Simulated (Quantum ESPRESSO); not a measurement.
# MgCo3C: which magnetic order is lowest

A self-consistent run ends on one state, which hangs on the start. Several orders of MgCo3C are started in Quantum ESPRESSO and their energies compared.

Calculated with Quantum ESPRESSO 7.5; PBE; plane waves with GBRV 1.5 PBE potentials, no spin-orbit coupling.

**1. Starting point**

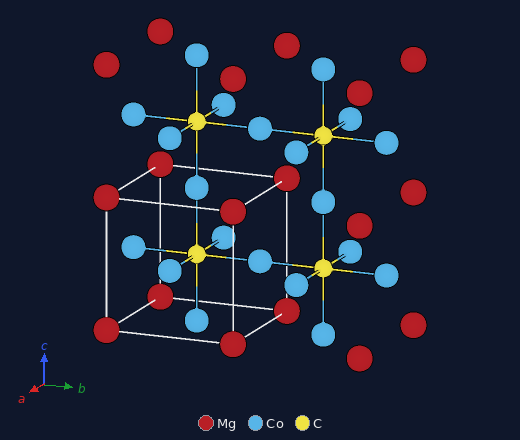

The cell as given, slightly off an axis (magnesium red, cobalt blue, carbon yellow). 1×2×2 cells are drawn. Some periodic images of atoms are drawn too.

The cell comes from Materials Project 2023-11-01, a database of computed structures, and need not be the stable phase.

**2. Run 1, typed as ferro +++**

The signs are those of the starting moments on the seeded atoms, the atoms that are given a moment.

Input file pw.in:

```
&CONTROL
  calculation = 'scf'
  prefix = 'pwscf'
  outdir = './tmp'
  pseudo_dir = './pseudo'
  disk_io = 'nowf'
/
&SYSTEM
  ibrav = 0
  celldm(1) = 8
  nat = 5
  ntyp = 3
  ecutwfc = 40
  ecutrho = 280
  nbnd = 46
  occupations = 'smearing'
  smearing = 'fd'
  degauss = 0.00367493
  nspin = 2
  starting_magnetization(1) = 0
  starting_magnetization(2) = 0.1176
  starting_magnetization(3) = 0
/
&ELECTRONS
  conv_thr = 1d-08
  electron_maxstep = 150
  mixing_beta = 0.3
/
ATOMIC_SPECIES
Mg     24.3050 mg_pbe_v1.4.uspp.F.UPF
Co     58.9332 co_pbe_v1.2.uspp.F.UPF
C      12.0110 c_pbe_v1.2.uspp.F.UPF
CELL_PARAMETERS alat
   0.8887359027564    0.0000000000000    0.0000000000000
   0.0000000000000    0.8887359027564    0.0000000000000
   0.0000000000000    0.0000000000000    0.8887359027564
ATOMIC_POSITIONS crystal
Mg      0.0000000000    0.0000000000    0.0000000000
Co      0.0000000000    0.5000000000    0.5000000000
Co      0.5000000000    0.0000000000    0.5000000000
Co      0.5000000000    0.5000000000    0.0000000000
C       0.5000000000    0.5000000000    0.5000000000
K_POINTS automatic
8 8 8 0 0 0
```

On the command line:

```
$ OMP_NUM_THREADS=1 mpirun -n 2 pw.x -nk 2 -in pw.in > pw.out
```

The log of the run:

```text
Program PWSCF v.7.5 starts

     Message from routine setup:
     using ibrav=0 with symmetry is DISCOURAGED, use correct ibrav instead

     K-points division:     npool     =       2
     Subspace diagonalization in iterative solution of the eigenvalue problem:

     G-vector sticks info
     --------------------
     sticks:   dense  smooth     PW     G-vecs:    dense   smooth      PW
     Sum        1117     641    197                28425    12197    2109

     Using Slab Decomposition

     bravais-lattice index     =            0
     lattice parameter (alat)  =       8.0000  a.u.
     unit-cell volume          =     359.4083 (a.u.)^3
     number of atoms/cell      =            5
     number of atomic types    =            3
     number of electrons       =        65.00
     number of Kohn-Sham states=           46
     kinetic-energy cutoff     =      40.0000  Ry
     charge density cutoff     =     280.0000  Ry
     scf convergence threshold =      1.0E-08
     mixing beta               =       0.3000
     number of iterations used =            8  plain     mixing
     Exchange-correlation= SLA  PW   PBE  PBE
                           (   1   4   3   4   0   0   0)

     celldm(1)=   8.000000  celldm(2)=   0.000000  celldm(3)=   0.000000
     celldm(4)=   0.000000  celldm(5)=   0.000000  celldm(6)=   0.000000

     crystal axes: (cart. coord. in units of alat)
               a(1) = (   0.888736   0.000000   0.000000 )
               a(2) = (   0.000000   0.888736   0.000000 )
               a(3) = (   0.000000   0.000000   0.888736 )

     reciprocal axes: (cart. coord. in units 2 pi/alat)
               b(1) = (  1.125194  0.000000  0.000000 )
               b(2) = (  0.000000  1.125194  0.000000 )
               b(3) = (  0.000000  0.000000  1.125194 )

     PseudoPot. # 1 for Mg read from file:
     mg_pbe_v1.4.uspp.F.UPF
     Pseudo is Ultrasoft, Zval = 10.0
     Generated by new atomic code, or converted to UPF format
     Using radial grid of  821 points,  7 beta functions with:
                l(1) =   0
                l(2) =   0
                l(3) =   0
                l(4) =   1
                l(5) =   1
                l(6) =   2
                l(7) =   2
     Q(r) pseudized with  8 coefficients,  rinner =    1.200   1.200   1.200
                                                       1.200   1.200

     PseudoPot. # 2 for Co read from file:
     co_pbe_v1.2.uspp.F.UPF
     Pseudo is Ultrasoft + core correction, Zval = 17.0
     Generated by new atomic code, or converted to UPF format
     Using radial grid of  863 points,  6 beta functions with:
                l(1) =   0
                l(2) =   0
                l(3) =   1
                l(4) =   1
                l(5) =   2
                l(6) =   2
     Q(r) pseudized with  8 coefficients,  rinner =    1.200   1.200   1.200
                                                       1.200   1.200

     PseudoPot. # 3 for C  read from file:
     c_pbe_v1.2.uspp.F.UPF
     Pseudo is Ultrasoft + core correction, Zval =  4.0
     Generated by new atomic code, or converted to UPF format
     Using radial grid of  721 points,  4 beta functions with:
                l(1) =   0
                l(2) =   0
                l(3) =   1
                l(4) =   1
     Q(r) pseudized with  8 coefficients,  rinner =    1.100   1.100   1.100

     atomic species   valence    mass     pseudopotential
     Mg               10.00    24.30500     Mg( 1.00)
     Co               17.00    58.93320     Co( 1.00)
     C                 4.00    12.01100     C ( 1.00)

     Starting magnetic structure
     atomic species   magnetization
     Mg              0.000
     Co              0.118
     C               0.000

     48 Sym. Ops., with inversion, found

   Cartesian axes

     site n.     atom                  positions (alat units)
         1        Mg     tau(   1) = (   0.0000000   0.0000000   0.0000000  )
         2        Co     tau(   2) = (   0.0000000   0.4443680   0.4443680  )
         3        Co     tau(   3) = (   0.4443680   0.0000000   0.4443680  )
         4        Co     tau(   4) = (   0.4443680   0.4443680   0.0000000  )
         5        C      tau(   5) = (   0.4443680   0.4443680   0.4443680  )

     number of k points=    35  Fermi-Dirac smearing, width (Ry)=  0.0037
                       cart. coord. in units 2pi/alat
        k(    1) = (   0.0000000   0.0000000   0.0000000), wk =   0.0019531
        k(    2) = (   0.0000000   0.0000000   0.1406492), wk =   0.0117188
        k(    3) = (   0.0000000   0.0000000   0.2812984), wk =   0.0117188
        k(    4) = (   0.0000000   0.0000000   0.4219476), wk =   0.0117188
        k(    5) = (   0.0000000   0.0000000  -0.5625968), wk =   0.0058594
        [... 30 further k-points ...]

     Dense  grid:    28425 G-vectors     FFT dimensions: (  40,  40,  40)

     Smooth grid:    12197 G-vectors     FFT dimensions: (  30,  30,  30)

     Check: negative core charge=   -0.000040
     Generating pointlists ...
     new r_m :   0.2592 (alat units)  2.0738 (a.u.) for type    1
     new r_m :   0.1833 (alat units)  1.4664 (a.u.) for type    2
     new r_m :   0.1833 (alat units)  1.4664 (a.u.) for type    3

     Initial potential from superposition of free atoms

     starting charge      61.6997, renormalised to      65.0000
     Starting wfcs are   48 randomized atomic wfcs

     Self-consistent Calculation

     iteration #  1     ecut=    40.00 Ry     beta= 0.30
     Davidson diagonalization with overlap
     ethr =  1.00E-02,  avg # of iterations =  4.9

     total energy              =   -1022.80400568 Ry
     estimated scf accuracy    <      32.17865242 Ry

     total magnetization       =     2.77 Bohr mag/cell
     absolute magnetization    =     3.02 Bohr mag/cell

     iteration #  2     ecut=    40.00 Ry     beta= 0.30
     Davidson diagonalization with overlap
     ethr =  1.00E-02,  avg # of iterations =  3.2

     total energy              =   -1029.99852470 Ry
     estimated scf accuracy    <      18.45866245 Ry

     total magnetization       =     0.43 Bohr mag/cell
     absolute magnetization    =     0.66 Bohr mag/cell

     iteration #  3     ecut=    40.00 Ry     beta= 0.30
     Davidson diagonalization with overlap
     ethr =  1.00E-02,  avg # of iterations =  2.0

     total energy              =   -1032.28595000 Ry
     estimated scf accuracy    <       0.25359242 Ry

     total magnetization       =     3.22 Bohr mag/cell
     absolute magnetization    =     3.61 Bohr mag/cell

     [... further iterations left out ...]

     iteration # 13     ecut=    40.00 Ry     beta= 0.30
     Davidson diagonalization with overlap
     ethr =  6.17E-09,  avg # of iterations =  1.6

     total energy              =   -1032.29611009 Ry
     estimated scf accuracy    <       0.00000051 Ry

     total magnetization       =     1.02 Bohr mag/cell
     absolute magnetization    =     1.36 Bohr mag/cell

     iteration # 14     ecut=    40.00 Ry     beta= 0.30
     Davidson diagonalization with overlap
     ethr =  7.86E-10,  avg # of iterations =  1.5

     total energy              =   -1032.29611022 Ry
     estimated scf accuracy    <       0.00000006 Ry

     total magnetization       =     1.02 Bohr mag/cell
     absolute magnetization    =     1.36 Bohr mag/cell

     iteration # 15     ecut=    40.00 Ry     beta= 0.30
     Davidson diagonalization with overlap
     ethr =  8.84E-11,  avg # of iterations =  2.0

     total energy              =   -1032.29611026 Ry
     estimated scf accuracy    <       0.00000002 Ry

     total magnetization       =     1.02 Bohr mag/cell
     absolute magnetization    =     1.36 Bohr mag/cell

     iteration # 16     ecut=    40.00 Ry     beta= 0.30
     Davidson diagonalization with overlap
     ethr =  3.51E-11,  avg # of iterations =  2.0

     Magnetic moment per site  (integrated on atomic sphere of radius R)
     atom   1 (R=0.259)  charge=  8.7711  magn= -0.0252
     atom   2 (R=0.183)  charge= 14.1186  magn=  0.3767
     atom   3 (R=0.183)  charge= 14.1186  magn=  0.3767
     atom   4 (R=0.183)  charge= 14.1186  magn=  0.3767
     atom   5 (R=0.183)  charge=  2.8879  magn= -0.0394

     End of self-consistent calculation

     [... lines left out ...]
     the Fermi energy is    14.9405 ev

!    total energy              =   -1032.29611029 Ry
     estimated scf accuracy    <          3.7E-09 Ry
     smearing contrib. (-TS)   =      -0.00175087 Ry
     internal energy E=F+TS    =   -1032.29435941 Ry

     The total energy is F=E-TS. E is the sum of the following terms:
     one-electron contribution =    -625.65780451 Ry
     hartree contribution      =     344.52300187 Ry
     xc contribution           =    -118.71310048 Ry
     ewald contribution        =    -632.44645629 Ry

     total magnetization       =     1.02 Bohr mag/cell
     absolute magnetization    =     1.36 Bohr mag/cell

     convergence has been achieved in  16 iterations

=------------------------------------------------------------------------------=
   JOB DONE.
=------------------------------------------------------------------------------=
```

Elapsed: 58 s, on 2 MPI ranks of Arm Neoverse V2, shared host; peak memory 0.31 GiB.

Spin moment in the atom's sphere by atom:

```
atom  spin moment in the atom's sphere (μB)
 Mg1                                 -0.025
 Co2                                  0.377
 Co3                                  0.377
 Co4                                  0.377
  C5                                 -0.039
```

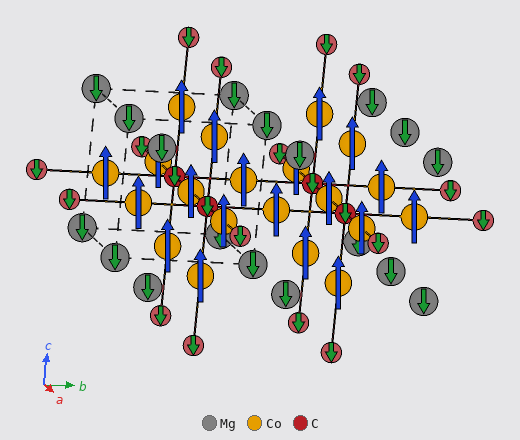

Spin moment in the atom's sphere as arrows, the longest 0.377 μB. Up and down stand for the sign. Arrows give size and sign along the axis of quantisation, drawn up and down the page. Each arrow also spans its atom, so small moments look longer than they are. The two directions have two colours. 2×2×1 cells are drawn. Some periodic images of atoms are drawn too.

Read from the output:

- smearing term TS: 0.02382 eV
- magnetization: 1.022 μB
- absolute magnetization: 1.363 μB
- final state: ferromagnetic

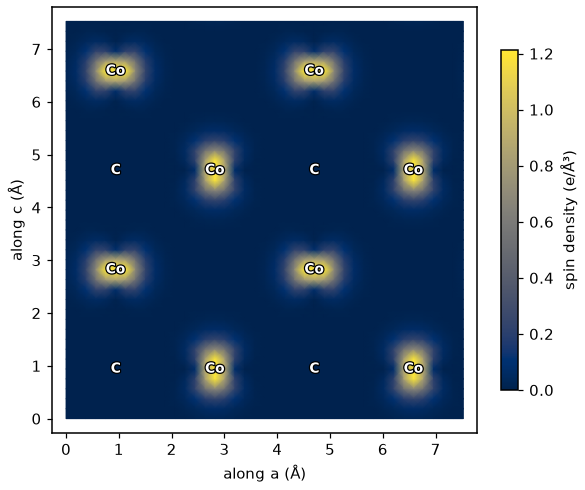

Spin density in the ac plane at fractional y = 0.500, with atoms of Co and C within 0.2 Å of it. The map starts off the cell's origin, so that atoms lie inside it.

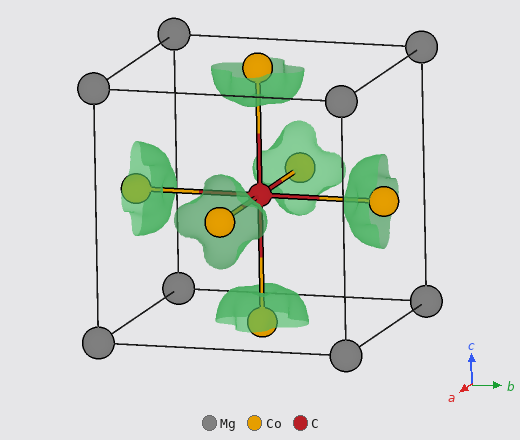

Surface of spin density = 0.1 e/Å³, which holds about 70 % of the integral of its size.

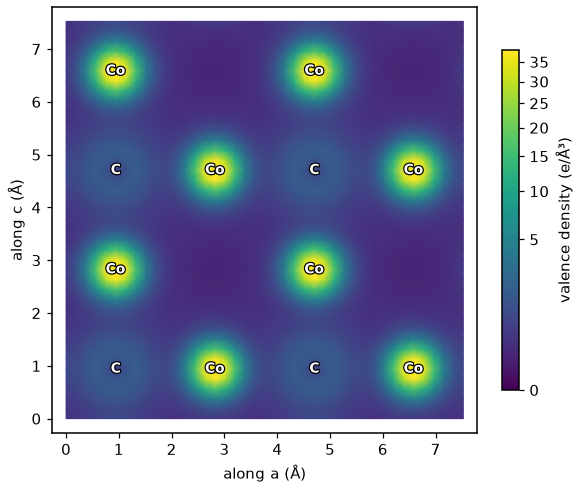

Valence density in the ac plane at fractional y = 0.500, with atoms of Co and C within 0.2 Å of it. It is the smooth field of the valence electrons, not physical close to the nuclei. The map starts off the cell's origin, so that atoms lie inside it. The colour scale is stretched toward low values.

(Continued in part 2 of 2.)

[Logs and program files are shortened in this print: banners, set-up blocks, solver, clock and traceback lines can be left out without a mark of their own.]

[Logs are printed without paths, hosts, clocks, repeated set-up lines and the standing remarks that a program may print on its own settings, such as how far it seeks lower states.]

[Hosts, paths, dates, database ids (printed as entryN), source tags and the programs' standing remarks are cut or masked in the printed files.]

[Where a cell is said to come from a database of computed structures, the database is the Materials Project.]
